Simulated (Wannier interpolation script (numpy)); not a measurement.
# The intrinsic spin Hall effect of MgRh

MgRh (space group Pm3̄m, No. 221), a = 3.099 Å. The sum runs over 100 × 100 × 100 k-points of a Wannier model, built from a PBE run with spin–orbit coupling in the unnamed code on 5 × 5 × 5 points, with Fermi occupations at 100 K. The component σ^z_xy gives the flow along x of spin along z when the field points along y; the unit is (ħ/e) S/cm, and numbers given in ħ/2e are twice as large. In this cubic crystal one number holds for every such set of perpendicular axes, up to the sign.

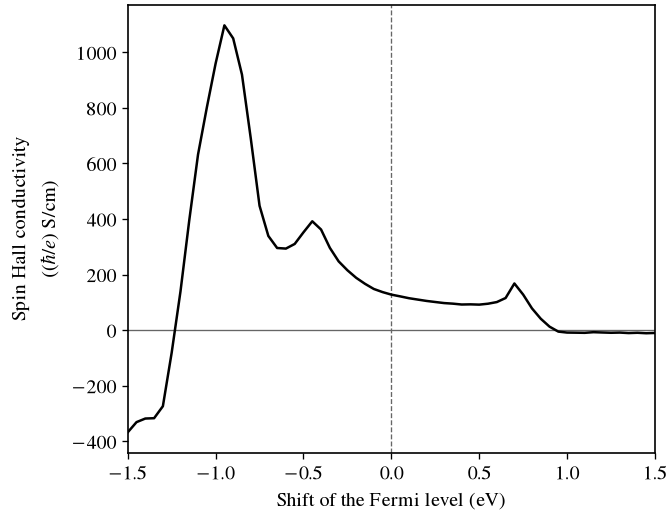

**How large is the spin Hall conductivity at the Fermi level?** 128 (ħ/e) S/cm.

**Where does the curve lie farthest from zero?** At −0.95 eV, where it reaches 1100 (ħ/e) S/cm.

**Would a small change of filling matter?** Somewhat: within ±0.1 eV the value runs from 115 to 148 (ħ/e) S/cm.

Other potentials or Wannier functions can move such values by a tenth or more. Small kinks in the curve can come from the finite mesh. Moving along the axis means filling or emptying the same bands, so it only hints at what an alloy would do. Only the intrinsic part is computed, which comes from the bands of the perfect crystal; scattering at impurities adds to it in experiment. Whether MgRh has this structure at room temperature isn't tested here.

Run time: 65 s on 4 threads of Intel Xeon Platinum 8488C (Sapphire Rapids), shared host (Wannier interpolation script, sums over meshes up to 100×100×100, PBE, spin-orbit, MgRh, 2 atoms, k-mesh 5×5×5, cutoff 420 eV). The earlier runs whose files it reads are not counted.
